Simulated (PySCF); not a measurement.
GW calculation of CH$_{6}$AlS (charge −1)

The run: GW calculation of CH$_{6}$AlS, charge −1. Method and program: G0W0 (PBE0)/def2-SVP, RKS (PySCF 2.14.0).

The geometry comes from this level: GFN2-xTB.

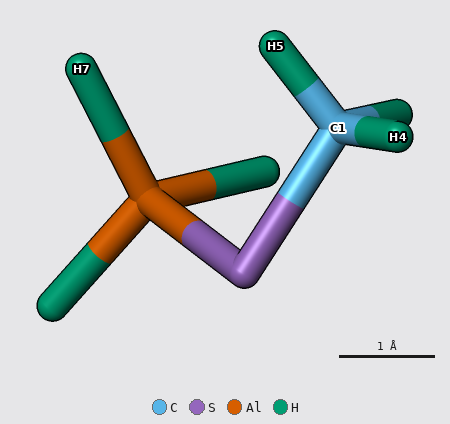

Figure 1. The input geometry (stick view, seen at a tilt; atoms are numbered from 1 in the order of the input). Sticks mark near contacts.

The input (input.py):
```python
from pyscf import gto, dft, gw

system = gto.Mole()
system.atom = '''
C     -1.247219     1.807485    -1.702303
S     -1.057944    -1.623804    -1.988011
Al     1.233708    -1.922664     1.649655
H     -2.321793     2.520214    -3.302750
H      0.644907     2.612698    -1.713585
H     -2.189493     2.308395     0.055596
H      3.686251    -0.209722     1.133401
H      1.813041    -4.831765     2.119838
H     -0.561457    -0.660818     3.748139
'''
system.basis = 'def2-svp'
system.max_memory = 1860
system.charge = -1
system.verbose = 4
system.unit = 'bohr'
system.build()

myscf = dft.RKS(system)
myscf.xc = 'pbe0'
myscf.grids.level = 4
myscf.conv_tol = 0.001
myscf.kernel()

energy = myscf.e_tot
print('E = %.10f Eh' % energy)

nocc = system.nelec[0]
orbs = list(range(max(0, nocc - 2), min(system.nao, nocc + 2)))
mygw = gw.GW(myscf, freq_int='ac')
mygw.orbs = orbs
mygw.kernel()
print('orbital   mean field (eV)   quasiparticle (eV)')
for p in orbs:
    print('%4d %12.4f %12.4f' % (p + 1, myscf.mo_energy[p] * 27.211386, mygw.mo_energy[p] * 27.211386))
```

Run as:
```bash
OMP_NUM_THREADS=1 python input.py
```

What the program printed:
```
PySCF version 2.14.0

[INPUT] num. atoms = 9
[INPUT] num. electrons = 42
[INPUT] charge = -1
[INPUT] spin (= nelec alpha-beta = 2S) = 0
[INPUT] symmetry False subgroup None
[INPUT] Mole.unit = bohr
[INPUT] Symbol           X                Y                Z      unit          X                Y                Z       unit  Magmom
[INPUT]  1 C     -0.659999871826   0.956479871080  -0.900819953681 AA   -1.247219000000   1.807485000000  -1.702303000000 Bohr   0.0
[INPUT]  2 S     -0.559839855230  -0.859280071801  -1.052010116258 AA   -1.057944000000  -1.623804000000  -1.988011000000 Bohr   0.0
[INPUT]  3 Al     0.652850158530  -1.017429973056   0.872959831880 AA    1.233708000000  -1.922664000000   1.649655000000 Bohr   0.0
[INPUT]  4 H     -1.228639944074   1.333639815442  -1.747740033366 AA   -2.321793000000   2.520214000000  -3.302750000000 Bohr   0.0
[INPUT]  5 H      0.341270087563   1.382580240616  -0.906790130974 AA    0.644907000000   2.612698000000  -1.713585000000 Bohr   0.0
[INPUT]  6 H     -1.158629799069   1.221550027802   0.029420136218 AA   -2.189493000000   2.308395000000   0.055596000000 Bohr   0.0
[INPUT]  7 H      1.950680022931  -0.110980103029   0.599769980034 AA    3.686251000000  -0.209722000000   1.133401000000 Bohr   0.0
[INPUT]  8 H      0.959419979664  -2.556859926521   1.121769960442 AA    1.813041000000  -4.831765000000   2.119838000000 Bohr   0.0
[INPUT]  9 H     -0.297110249312  -0.349689826166   1.983429742160 AA   -0.561457000000  -0.660818000000   3.748139000000 Bohr   0.0

nuclear repulsion = 142.188269615089
number of shells = 40
number of NR pGTOs = 138
number of NR cGTOs = 80
basis = def2-svp
ecp = {}

******** <class 'pyscf.dft.rks.RKS'> ********
method = RKS
initial guess = minao
damping factor = 0
level_shift factor = 0
DIIS = <class 'pyscf.scf.diis.CDIIS'>
diis_start_cycle = 1
diis_space = 8
diis_damp = 0
SCF conv_tol = 0.001
SCF conv_tol_grad = None
SCF max_cycles = 50
direct_scf = True
direct_scf_tol = 1e-13
XC library pyscf.dft.libxc version 7.0.0
    S. Lehtola, C. Steigemann, M. J.T. Oliveira, and M. A.L. Marques.,  SoftwareX 7, 1–5 (2018)
XC functionals = pbe0
radial grids:
    Treutler-Ahlrichs [JCP 102, 346 (1995); DOI:10.1063/1.469408] (M4) radial grids

becke partition: Becke, JCP 88, 2547 (1988); DOI:10.1063/1.454033
pruning grids: <function nwchem_prune>
grids dens level: 4
symmetrized grids: False
atomic radii adjust function: <function treutler_atomic_radii_adjust>
small_rho_cutoff = 0
Set gradient conv threshold to 0.0316228
Initial guess from minao.
tot grids = 180240
init E= -681.623114491255
  HOMO = -0.279910544786452  LUMO = -0.0193144110819756  gap/eV = 7.09118
cycle= 1 E= -681.819904760191  delta_E= -0.197  |g|= 0.296  |ddm|= 2.69
  HOMO = 0.0195010226335106  LUMO = 0.226776004285199  gap/eV = 5.64024
cycle= 2 E= -681.839864996702  delta_E= -0.02  |g|= 0.227  |ddm|= 1.05
  HOMO = -0.0429587643311655  LUMO = 0.212558731641617  gap/eV = 6.95299
cycle= 3 E= -681.85565812045  delta_E= -0.0158  |g|= 0.0249  |ddm|= 0.442
  HOMO = -0.0419996079742315  LUMO = 0.21044065734944  gap/eV = 6.86925
cycle= 4 E= -681.855861898949  delta_E= -0.000204  |g|= 0.00831  |ddm|= 0.0509
  HOMO = -0.043397194632754  LUMO = 0.210762268650679  gap/eV = 6.91603
```

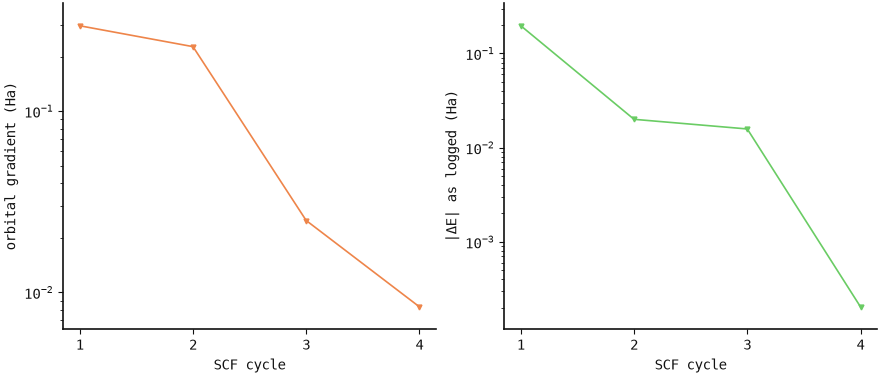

Figure 2. Convergence of the self-consistent field: orbital gradient and size of the energy change against the SCF cycle. The residual falls at every step.

```
Extra cycle  E= -681.85586318755  delta_E= -1.29e-06  |g|= 0.0085  |ddm|= 0.0249
converged SCF energy = -681.85586318755
E = -681.8558631876 Eh

******** <class 'pyscf.gw.gw_ac.GWAC'> ********
method = GWAC
GW nocc = 21, nvir = 59
frozen orbitals = None
off-diagonal self-energy = False
GW density matrix = False
density-fitting for exchange = False
outcore for self-energy= False
broadening parameter = 5.000e-03
number of grids = 100
analytic continuation method = pade
imaginary frequency cutoff = 5.0
Pade points = 18
Pade step ratio = 0.667
use perturbative linearized QP eqn = False
QPE max iter = 100
QPE tolerance = 1.0e-06

Starting get_sigma_diag main loop with 100 frequency points.
   0    1    2    3    4    5    6    7    8    9   10   11
  12   13   14   15   16   17   18   19   20   21   22   23
  24   25   26   27   28   29   30   31   32   33   34   35
  36   37   38   39   40   41   42   43   44   45   46   47
  48   49   50   51   52   53   54   55   56   57   58   59
  60   61   62   63   64   65   66   67   68   69   70   71
  72   73   74   75   76   77   78   79   80   81   82   83
  84   85   86   87   88   89   90   91   92   93   94   95
  96   97   98   99
Finished get_sigma_diag main loop.

WARN: GW QP energies may not be sorted from min to max

orbital   mean field (eV)   quasiparticle (eV)
  20      -2.3256      -4.0530
  21      -1.1809      -2.9464
  22       5.7351       7.9219
  23       6.0458       8.3277
```

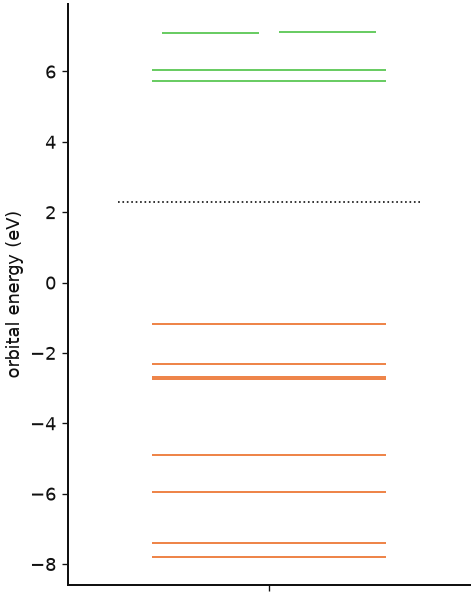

Figure 3. Orbital energies near the frontier; the dotted line parts filled from empty levels, and levels within 0.02 eV of each other stand side by side. Highest filled −1.18 eV, lowest empty 5.74 eV, 6.92 eV apart.

Summary:

- outcome: converged
- total energy: −681.855863 hartree
- basis functions: 80
- HOMO: −1.18 eV
- LUMO: 5.74 eV
- hardware: 1 thread of Intel Xeon @ 2.50GHz (Skylake/Cascade Lake), 189 GiB of memory available, shared host
- wall time: 20 s
- peak memory: 0.43 GiB

Notes:

Also noted for this run: dipole of an ion depends on the origin.
